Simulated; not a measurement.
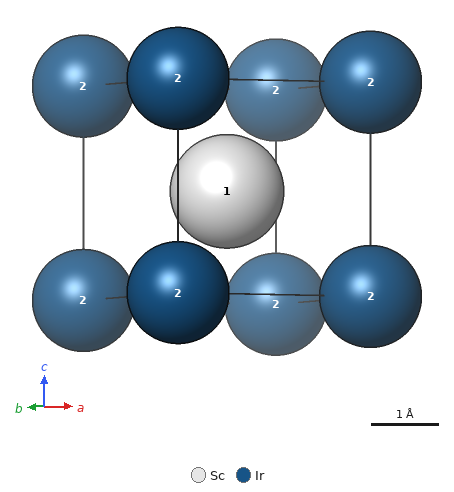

Figure 1. The structure as given in the input (spheres-only view of the cell of the calculation, seen at an oblique angle; atoms are numbered from 1 in the order of the input). An atom can appear more than once, as a periodic image.

## Run report: ScIr, geometry relaxation

- system: ScIr (Pm-3m, 2 atoms in the cell)
- method: DFT r2SCAN, scalar-relativistic, plane waves, PAW, no spin polarisation

The structure derives from an entry of the Crystallography Open Database. Figures and captions count atoms from 1; the log counts them from 0 in places.

### Log
```
Engine: dft, x86_64-unknown-linux-gnu
Pseudopotentials: kind: paw
Pseudopotential: Sc, paw, valence charge 11, recommended cutoff 500 eV (meta_gga), Sc.paw
Pseudopotential: Ir, paw, valence charge 17, recommended cutoff 500 eV (meta_gga), Ir.paw
Functional definition: r2SCAN
  parameter k0 = 0.174
  parameter k1 = 0.065
  parameter a1 = 4.9479
  exchange = r2scan_x(k0 = k0, k1 = k1, a1 = a1)
  correlation = r2scan_c
Crystal: 2 atoms, lattice volume = 32.953 Å³
Basis set: ecut = 500 eV, 847 PW (Γ), exchange–correlation on 96×96×96 points (64 copies of the dense FFT grid, shifted against one another)
Bands: 18, of which v1, the nominal top of the filled ones, is band 14 counted from 1 (13 counted from 0)
Symmetry: 48 space group operations
Space group: Pm-3m (ITA 221), of the structure as read, at distance tolerance 3.2e-5 Å
k-points: 84 of 1728
Non-local potential: Sc, projectors of the file, l = 0: 3, l = 1: 2, l = 2: 3, l = 3: 1
Non-local potential: Ir, projectors of the file, l = 0: 3, l = 1: 2, l = 2: 2, l = 3: 1
PAW form: soft (Blöchl's): semilocal exchange-correlation on the pseudo side does not see the compensation charge
PAW frozen core: Sc, regenerated for the run's functional (the file was generated under x = pbe(κ = 0.804, μ = 0.2195149727645171), c = pbe(β = 0.06672455060314922))
PAW frozen core: Ir, regenerated for the run's functional (the file was generated under x = pbe(κ = 0.804, μ = 0.2195149727645171), c = pbe(β = 0.06672455060314922))
PAW one-centre angular grid: Sc, 590 points (default); XC on 160 Gauss nodes
PAW one-centre angular grid: Ir, 590 points (default); XC on 160 Gauss nodes
Initial density: superposition of atomic densities (neutral atoms: chi_scale 0, normalization atom), corrected by the library's trained network
Initial wavefunctions: pseudopotential atomic-orbital guess
Functional: x = r2scan, c = r2scan; τ floored in thin density (d = 2e-4 eV/Å³)
SCF iter   1: F=—  HF=-14091.520752 eV  |F-HF|=—  |Δ(HF+E_count)|=         —  Δρ=1.64e-2  dr2=1.31e-1  dr2_τ=5.95e-2  ethr=1.77e-3  ⟨swp⟩=3.9  Hψ=6029  notcnv=0
preconditioner: auto → none  [metal: Δε(μ)=0.019 eV  Ē_g=5.873 eV  σ=0.100 eV  W_gap=0.11  n_scr=6 (ndim 8)  ℏωp=22.4 eV  f_vac=0.000  D(μ)=0.96/eV (n_scr^D=6)  sad-step TF]
SCF iter   2: F=—  HF=-14091.562468 eV  |F-HF|=—  |Δ(HF+E_count)|=   4.17e-2  Δρ=5.86e-3  dr2=5.44e-3  dr2_τ=6.36e-3  ethr=4.69e-4  ⟨swp⟩=2.0  Hψ=2507  notcnv=0
SCF iter   3: F=—  HF=-14091.563685 eV  |F-HF|=—  |Δ(HF+E_count)|=   1.22e-3  Δρ=2.58e-3  dr2=5.74e-4  dr2_τ=1.79e-4  ethr=1.94e-5  ⟨swp⟩=2.2  Hψ=2320  notcnv=0
SCF iter   4: F=—  HF=-14091.564181 eV  |F-HF|=—  |Δ(HF+E_count)|=   4.96e-4  Δρ=1.11e-3  dr2=2.69e-4  dr2_τ=4.40e-5  ethr=2.05e-6  ⟨swp⟩=2.4  Hψ=2602  notcnv=0
SCF iter   5: F=—  HF=-14091.564216 eV  |F-HF|=—  |Δ(HF+E_count)|=   3.52e-5  Δρ=2.21e-4  dr2=1.19e-5  dr2_τ=1.62e-6  ethr=9.62e-7  ⟨swp⟩=2.0  Hψ=1986  notcnv=0
SCF iter   6: F=—  HF=-14091.564220 eV  |F-HF|=—  |Δ(HF+E_count)|=   3.71e-6  Δρ=1.54e-5  dr2=6.66e-8  dr2_τ=1.26e-8  ethr=3.57e-10  ⟨swp⟩=6.2  Hψ=9323  notcnv=0
SCF iter   7: F=-14091.564220 eV  HF=-14091.564220 eV  |F-HF|=1.54e-9  |Δ(HF+E_count)|=   1.96e-8  Δρ=2.15e-6  dr2=7.95e-10  dr2_τ=2.24e-10  ethr=2.38e-10  ⟨swp⟩=5.0  Hψ=7737  notcnv=0
SCF 1 converged in 7 iterations: F = -14091.564220 eV  dr2 = 7.95e-10
  greatest PAW one-centre occupation: 1.000 electrons in one spin orbital (limit 2), on the Ir atom at site 1 (counted from 0), in its partial waves of l = 1
relax step   1: F+E_penalty+E_count = -14091.56421953 eV  Δ(F+E_penalty+E_count) = +0.000e0 eV  max|allowed force component| = 4.273e-30 eV/Å  Δτ_max = 0.0000 Å  P = +1.001 GPa  Ω = 32.953 Å³  (7 SCF iters, dr2 threshold 1.00e-7 eV, accepted)
Crystal: 2 atoms, lattice volume = 33.442 Å³
Initial density: handed on by an earlier stage of this run
Initial wavefunctions: those handed on with the density
iter 1 solved again at ethr=1.02e-5 eV; its pass at ethr=3.10e-3 eV (dr2=2.85e-3 eV) is discarded
SCF iter   1: F=—  HF=-14091.554047 eV  |F-HF|=—  |Δ(HF+E_count)|=         —  Δρ=2.31e-3  dr2=2.99e-3  dr2_τ=7.83e-3  ethr=1.02e-5  ⟨swp⟩=1.0  Hψ=8270  notcnv=0
preconditioner: auto → none  [metal: Δε(μ)=0.053 eV  Ē_g=5.618 eV  σ=0.100 eV  W_gap=0.29  n_scr=6 (ndim 8)  ℏωp=22.2 eV  f_vac=0.000  D(μ)=0.76/eV (n_scr^D=6)]
SCF iter   2: F=—  HF=-14091.564617 eV  |F-HF|=—  |Δ(HF+E_count)|=   1.06e-2  Δρ=4.46e-3  dr2=1.19e-2  dr2_τ=1.60e-3  ethr=1.02e-5  ⟨swp⟩=2.0  Hψ=2542  notcnv=0  recentre
SCF iter   3: F=—  HF=-14091.562805 eV  |F-HF|=—  |Δ(HF+E_count)|=   1.81e-3  Δρ=3.20e-4  dr2=1.40e-5  dr2_τ=3.88e-6  ethr=1.02e-5  ⟨swp⟩=2.0  Hψ=2021  notcnv=0
SCF iter   4: F=—  HF=-14091.562820 eV  |F-HF|=—  |Δ(HF+E_count)|=   1.56e-5  Δρ=1.28e-4  dr2=2.19e-6  dr2_τ=6.23e-7  ethr=4.99e-8  ⟨swp⟩=2.0  Hψ=2361  notcnv=0
SCF iter   5: F=—  HF=-14091.562824 eV  |F-HF|=—  |Δ(HF+E_count)|=   3.64e-6  Δρ=9.56e-5  dr2=3.26e-6  dr2_τ=4.35e-7  ethr=7.81e-9  ⟨swp⟩=2.0  Hψ=2463  notcnv=0
SCF iter   6: F=—  HF=-14091.562824 eV  |F-HF|=—  |Δ(HF+E_count)|=   4.73e-7  Δρ=4.05e-5  dr2=4.08e-7  dr2_τ=6.45e-8  ethr=7.81e-9  ⟨swp⟩=2.3  Hψ=2107  notcnv=0
SCF iter   7: F=-14091.562824 eV  HF=-14091.562824 eV  |F-HF|=1.03e-8  |Δ(HF+E_count)|=   6.18e-9  Δρ=8.79e-6  dr2=1.90e-8  dr2_τ=3.51e-9  ethr=7.14e-10  ⟨swp⟩=8.1  Hψ=9538  notcnv=0
SCF 2 converged in 7 iterations: F = -14091.562824 eV  dr2 = 1.90e-8
relax step   2: F+E_penalty+E_count = -14091.56282361 eV  Δ(F+E_penalty+E_count) = +1.396e-3 eV  max|allowed force component| = 3.714e-30 eV/Å  Δτ_max = 0.0000 Å  P = -1.640 GPa  Ω = 33.442 Å³  energy of the carried Pulay correction = -3.658e-4 eV  (7 SCF iters, dr2 threshold 2.00e-7 eV, rejected (line search))
Crystal: 2 atoms, lattice volume = 33.136 Å³
iter 1 solved again at ethr=4.02e-6 eV; its pass at ethr=3.10e-3 eV (dr2=1.13e-3 eV) is discarded
SCF iter   1: F=—  HF=-14091.561317 eV  |F-HF|=—  |Δ(HF+E_count)|=         —  Δρ=1.40e-3  dr2=1.10e-3  dr2_τ=3.02e-3  ethr=4.02e-6  ⟨swp⟩=2.6  Hψ=8314  notcnv=0
preconditioner: auto → none  [metal: Δε(μ)=0.053 eV  Ē_g=5.654 eV  σ=0.100 eV  W_gap=0.29  n_scr=6 (ndim 8)  ℏωp=22.3 eV  f_vac=0.000  D(μ)=0.71/eV (n_scr^D=6)]
SCF iter   2: F=—  HF=-14091.565289 eV  |F-HF|=—  |Δ(HF+E_count)|=   3.97e-3  Δρ=2.67e-3  dr2=4.21e-3  dr2_τ=5.67e-4  ethr=3.92e-6  ⟨swp⟩=2.0  Hψ=2536  notcnv=0  recentre
SCF iter   3: F=—  HF=-14091.564632 eV  |F-HF|=—  |Δ(HF+E_count)|=   6.56e-4  Δρ=1.97e-4  dr2=4.75e-6  dr2_τ=1.33e-6  ethr=3.92e-6  ⟨swp⟩=2.0  Hψ=2021  notcnv=0
SCF iter   4: F=—  HF=-14091.564638 eV  |F-HF|=—  |Δ(HF+E_count)|=   5.61e-6  Δρ=7.71e-5  dr2=8.51e-7  dr2_τ=2.06e-7  ethr=1.70e-8  ⟨swp⟩=2.0  Hψ=2288  notcnv=0
SCF iter   5: F=—  HF=-14091.564643 eV  |F-HF|=—  |Δ(HF+E_count)|=   5.04e-6  Δρ=4.30e-5  dr2=7.37e-7  dr2_τ=8.71e-8  ethr=3.04e-9  ⟨swp⟩=2.2  Hψ=2461  notcnv=0
SCF iter   6: F=—  HF=-14091.564643 eV  |F-HF|=—  |Δ(HF+E_count)|=   2.88e-8  Δρ=2.37e-5  dr2=1.32e-7  dr2_τ=2.03e-8  ethr=2.63e-9  ⟨swp⟩=1.0  Hψ=1512  notcnv=0
SCF iter   7: F=—  HF=-14091.564643 eV  |F-HF|=—  |Δ(HF+E_count)|=   2.40e-8  Δρ=1.55e-6  dr2=3.78e-10  dr2_τ=1.17e-10  ethr=4.71e-10  ⟨swp⟩=2.2  Hψ=2170  notcnv=0
SCF iter   8: F=-14091.564643 eV  HF=-14091.564643 eV  |F-HF|=1.09e-11  |Δ(HF+E_count)|=  4.66e-10  Δρ=2.33e-7  dr2=1.76e-11  dr2_τ=5.15e-12  ethr=1.00e-12  ⟨swp⟩=5.9  Hψ=6918  notcnv=0
SCF 3 converged in 8 iterations: F = -14091.564643 eV  dr2 = 1.76e-11
relax step   3: F+E_penalty+E_count = -14091.56464308 eV  Δ(F+E_penalty+E_count) = -4.236e-4 eV  max|allowed force component| = 1.473e-29 eV/Å  Δτ_max = 0.0000 Å  P = -0.016 GPa  Ω = 33.136 Å³  energy of the carried Pulay correction = -1.380e-4 eV  (8 SCF iters, accepted)
Initial wavefunctions: pseudopotential atomic-orbital guess (no wavefunctions were taken with the density)
iter 1 solved again at ethr=2.16e-9 eV; its pass at ethr=3.10e-3 eV (dr2=6.05e-7 eV) is discarded
SCF iter   1: F=—  HF=-14091.564720 eV  |F-HF|=—  |Δ(HF+E_count)|=         —  Δρ=1.67e-4  dr2=1.77e-7  dr2_τ=1.74e-7  ethr=2.16e-9  ⟨swp⟩=4.0  Hψ=11226  notcnv=0
preconditioner: auto → none  [metal: Δε(μ)=0.053 eV  Ē_g=5.660 eV  σ=0.100 eV  W_gap=0.29  n_scr=6 (ndim 8)  ℏωp=22.3 eV  f_vac=0.000  D(μ)=0.72/eV (n_scr^D=6)]
SCF iter   2: F=—  HF=-14091.564767 eV  |F-HF|=—  |Δ(HF+E_count)|=   4.70e-5  Δρ=8.34e-5  dr2=5.56e-8  dr2_τ=8.52e-7  ethr=6.33e-10  ⟨swp⟩=2.3  Hψ=2376  notcnv=0
SCF iter   3: F=—  HF=-14091.564784 eV  |F-HF|=—  |Δ(HF+E_count)|=   1.75e-5  Δρ=2.81e-5  dr2=3.99e-7  dr2_τ=5.18e-8  ethr=1.99e-10  ⟨swp⟩=2.0  Hψ=2621  notcnv=0  recentre
SCF iter   4: F=—  HF=-14091.564784 eV  |F-HF|=—  |Δ(HF+E_count)|=   2.03e-7  Δρ=3.09e-6  dr2=2.45e-10  dr2_τ=1.14e-9  ethr=1.99e-10  ⟨swp⟩=2.2  Hψ=2189  notcnv=0
SCF iter   5: F=-14091.564785 eV  HF=-14091.564785 eV  |F-HF|=2.04e-10  |Δ(HF+E_count)|=   2.20e-8  Δρ=5.61e-7  dr2=3.70e-11  dr2_τ=1.21e-11  ethr=1.00e-12  ⟨swp⟩=5.7  Hψ=6395  notcnv=0
SCF 4 converged in 5 iterations: F = -14091.564785 eV  dr2 = 3.70e-11
relax step   4: F+E_penalty+E_count = -14091.56478451 eV  Δ(F+E_penalty+E_count) = -1.414e-4 eV  max|allowed force component| = 1.262e-29 eV/Å  Δτ_max = 0.0000 Å  P = -0.013 GPa  Ω = 33.136 Å³  stress off target by 1.30e-2 GPa  SCF on the basis re-selected at this cell (its energy is not comparable with the rows above)  (5 SCF iters)
```

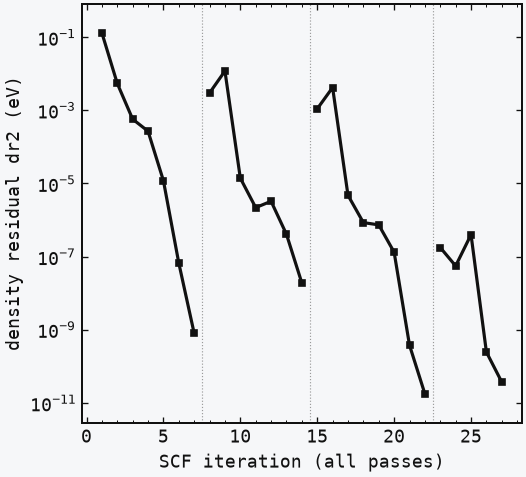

Figure 2. Convergence of the self-consistent field: density residual dr2 against the SCF iteration. The dotted lines part the SCF passes of the relaxation: geometry steps, rejected trials and re-solves on a re-selected basis. The passes take 7, 7, 8 and 5 iterations.

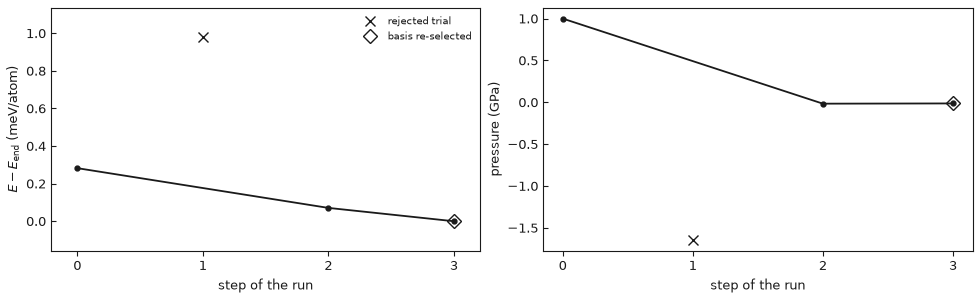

Figure 3. Progress of the relaxation, step by step (the first geometry is step 0 here and step 1 in the log). The energy falls by 0.2 meV per atom in 2 geometry steps. All forces vanish by symmetry, so only the cell relaxes. Pressure: 1.00 GPa at the start and −0.01 GPa at the end. The line search rejected the trial step at point 1 (counted from 0) and went back. The atoms keep their places relative to the cell (all moves are under 0.005 Å). Cell: a = b = c 3.206 → 3.212 Å (+0.2 %). Volume +0.6 %. Distances before and after: Sc1–Ir2 2.776 → 2.782 Å. The space group stays Pm-3m (No. 221). A last SCF at the same geometry on a re-selected plane-wave basis shifts the energy by −0.1 meV per atom. (Atoms are counted from 1 in the order of the input.)

```
basis re-selected at this cell: Δ(F+E_penalty+E_count) = -1.414e-4 eV, ΔP = +0.003 GPa vs the last step (what re-selecting the basis moved, of the pressure what is left beyond the Pulay correction that the steps carried, after the strain that the cell walked since its last selection, with what the two solves' SCF thresholds leave and, on support functions, any second-order correction that the steps lacked; it is no measure of the basis error at this ecutwfc). This SCF's stress stands 1.30e-2 GPa from its target on what of the cell is left free (relax.cell.stress_tol is 1.00e-1 GPa) and its largest allowed force component is 1.26e-29 eV/Å (relax.f_tol is 2.00e-2 eV/Å): within both
SCF converged after 5 iterations
Free energy (F): -14091.564785 eV
Harris-Foulkes:  -14091.564785 eV  (|F-HF|=2.04e-10)
Internal energy: -14091.561199 eV  (E = F + TS)
E sigma→0 (E₀):  -14091.562992 eV
Entropy (-TS):   -0.003585 eV (-1.793 meV/atom)
Fermi energy:    18.035242 eV
--- Per-component energies (eV) ---
  E_band       = -304.850990
  E_kinetic    = 886.977798
  E_local      = -2025.981651  (includes V_loc(G=0)·N_el)
  E_nonlocal   = 155.103997
  E_hartree    = 743.798817
  E_xc         = -357.353614
  E_vxc        = -477.860470  (∫ρ·V_xc dr)
  E_paw        = -10213.638096  (= ΣΔE_a)
  E_vpaw       = -361.081788  (= ΣTr[D̂ρ^β])
  E_aug_tail   = -0.000020  (compensation charges beyond the density's cutoff)
  E_vtau       = 30.393479  (kinetic-family band-sum trace: ∫τ·v_τ [+ j·A + Jᵃ·Aᵃ] dr)
  E_ewald      = -3279.913044
  E_core_change = -0.555385  (= ΣΔE_core)
  E_smearing   = -0.003585  (= −TS)
  E_closure    = 0.000000  (closes the sum)
  Σ components = -14091.564785   (vs F -14091.564785, Δ=0.00e0)
--- Forces (eV/Å), atoms counted from 1 ---
  atom   1  Sc     0.00000000     0.00000000     0.00000000
  atom   2  Ir     0.00000000     0.00000000     0.00000000
  max |Σ_I F_I| component: 2.52e-29 eV/Å
--- Stress (GPa, compression-positive) ---
       -0.012994      -0.000000      -0.000000
       -0.000000      -0.012994      -0.000000
        0.000000      -0.000000      -0.012994
  P = ⅓ Tr σ = -0.0130 GPa (-0.130 kbar)
--- Band table (eV; the first three rows and the last of 84) ---
  k-point 0: bands = ["-76.1390", "-33.4089", "-32.3889", "-32.3889", "-32.3889", "-10.9473", "-10.9473", "-10.9473", "9.6000", "12.8538", "12.8538", "15.9560", "15.9560", "15.9560", "20.4831", "20.4831", "22.5056", "22.5056"]
  k-point 1: bands = ["-76.1388", "-33.4107", "-32.3899", "-32.3884", "-32.3884", "-10.9682", "-10.9467", "-10.9467", "9.7431", "12.9109", "12.9525", "15.9189", "15.9189", "15.9889", "20.3500", "20.5179", "22.1692", "22.1692"]
  k-point 2: bands = ["-76.1384", "-33.4159", "-32.3926", "-32.3871", "-32.3871", "-11.0247", "-10.9449", "-10.9449", "10.1557", "13.0754", "13.2329", "15.8200", "15.8200", "16.0817", "19.9828", "20.5717", "21.4804", "21.4804"]
  k-point 83: bands = ["-76.1323", "-33.3311", "-32.4496", "-32.4496", "-32.4496", "-11.1757", "-11.1757", "-11.1757", "14.0247", "14.0247", "14.0247", "16.8545", "16.8545", "16.8545", "17.8324", "17.8324", "22.6193", "22.6323"]
--- Relaxed structure (3 steps of the walk, 2 accepted, 1 SCFs on fresh bases) ---
  F+E_penalty+E_count = -14091.56478451 eV   max|allowed force component| = 1.262e-29 eV/Å   (the final SCF, on the basis selected at the relaxed cell)
  cell:  # Å, volume = 33.1363 Å³
    - [3.211943678442998, -2.0061770254033705e-35, 0.0]
    - [-8.425943506694158e-35, 3.211943678442998, 0.0]
    - [-1.2839532962581572e-34, 0.0, 3.211943678442998]
  atoms:
    - { symbol: Sc, position: [0.5000000000000001, 0.5000000000000001, 0.5000000000000001] }
    - { symbol: Ir, position: [7.114033746970287e-49, 9.959647245758402e-49, 7.114033746970287e-49] }
```

### Trajectory as extended XYZ (Å, eV, eV/Å), 4 frames, from step=1 to step=4
```
2
Lattice="3.2060 0.0000 0.0000 0.0000 3.2060 0.0000 0.0000 0.0000 3.2060" Properties=species:S:1:pos:R:3:forces:R:3 step=1 energy=-14091.56422 pressure_GPa=1.00
Sc    1.6030    1.6030    1.6030    0.0000   0.0000   0.0000
Ir    0.0000    0.0000    0.0000    0.0000   0.0000   0.0000
2
Lattice="3.2218 0.0000 0.0000 0.0000 3.2218 0.0000 0.0000 0.0000 3.2218" Properties=species:S:1:pos:R:3:forces:R:3 step=2 energy=-14091.56282 pressure_GPa=-1.64 accepted=F
Sc    1.6109    1.6109    1.6109    0.0000   0.0000   0.0000
Ir    0.0000    0.0000    0.0000    0.0000   0.0000   0.0000
2
Lattice="3.2119 0.0000 0.0000 0.0000 3.2119 0.0000 0.0000 0.0000 3.2119" Properties=species:S:1:pos:R:3:forces:R:3 step=3 energy=-14091.56464 pressure_GPa=-0.02
Sc    1.6060    1.6060    1.6060    0.0000   0.0000   0.0000
Ir    0.0000    0.0000    0.0000    0.0000   0.0000   0.0000
2
Lattice="3.2119 0.0000 0.0000 0.0000 3.2119 0.0000 0.0000 0.0000 3.2119" Properties=species:S:1:pos:R:3:forces:R:3 step=4 energy=-14091.56479 pressure_GPa=-0.01
Sc    1.6060    1.6060    1.6060    0.0000   0.0000   0.0000
Ir    0.0000    0.0000    0.0000    0.0000   0.0000   0.0000
```

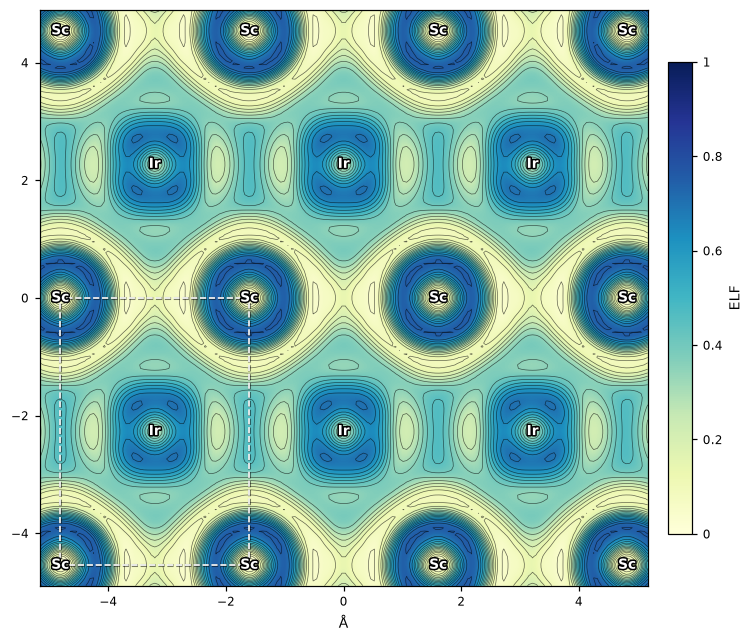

Figure 4. ELF on the (011) plane of the conventional cell. Atoms in the plane: Sc and Ir. Sc–Ir (2.78 Å): the ELF is about 0.30 at the midpoint (no localised pair between them). The strong features right at Sc and Ir lie inside the PAW spheres (semicore, d or f shells) and say nothing about bonding. Core electrons are frozen (PAW), so the fields are smoothed inside the atomic spheres.

This output came from the following input.

### Input file
```yaml
crystal:
  lattice:
    - [3.206, 0.0, 0.0]
    - [0.0, 3.206, 0.0]
    - [0.0, 0.0, 3.206]
  atoms:
    - { symbol: Sc, position: [0.5, 0.5, 0.5] }
    - { symbol: Ir, position: [0.0, 0.0, 0.0] }
basis:
  ecutwfc: 500
kpoints:
  mp_grid: { grid: [12, 12, 12] }
hamiltonian:
  xc: r2scan
scf:
  occupations: { method: gaussian, width: 0.1 }
output:
  forces: true
  stress: true
  eigenvalues: true
  write_density: true
  write_potential: true
  elf: true
  volumetric_format: npy
relax:
  adjacent_minimum: "off"
  f_tol: 0.02
  max_steps: 70
  cell: { stress_tol: 0.1 }
```

Launched with:
```bash
dft run input.yaml --threads 2 --pin off --max-ram 5120MiB --backend cpu --events-out ev --progress --plain --runs-dir out
```

### Key numbers

| quantity | value |
| --- | --- |
| outcome | converged |
| space group (tolerance 0.01 Å) | Pm-3m (221) |
| electrons treated | 28 |
| free energy | −14091.5648 eV |
| Fermi energy | 18.035 eV |
| gap on the k-point mesh | none (metallic) |
| pressure | −0.01 GPa |
| final volume | 33.14 Å³ |
| largest force (length of the vector) at the end | under 0.001 eV/Å |
| final cell | a = 3.212 Å, b = 3.212 Å, c = 3.212 Å, α = 90.00°, β = 90.00°, γ = 90.00° |
| hardware | 2 threads of AMD EPYC (Zen 3), 189 GiB of memory available, shared host |
| wall time | 45 s (CPU time 56 s) |
| peak memory | 0.46 GiB |

### Remarks

Spin–orbit coupling is left out, which matters for Ir.
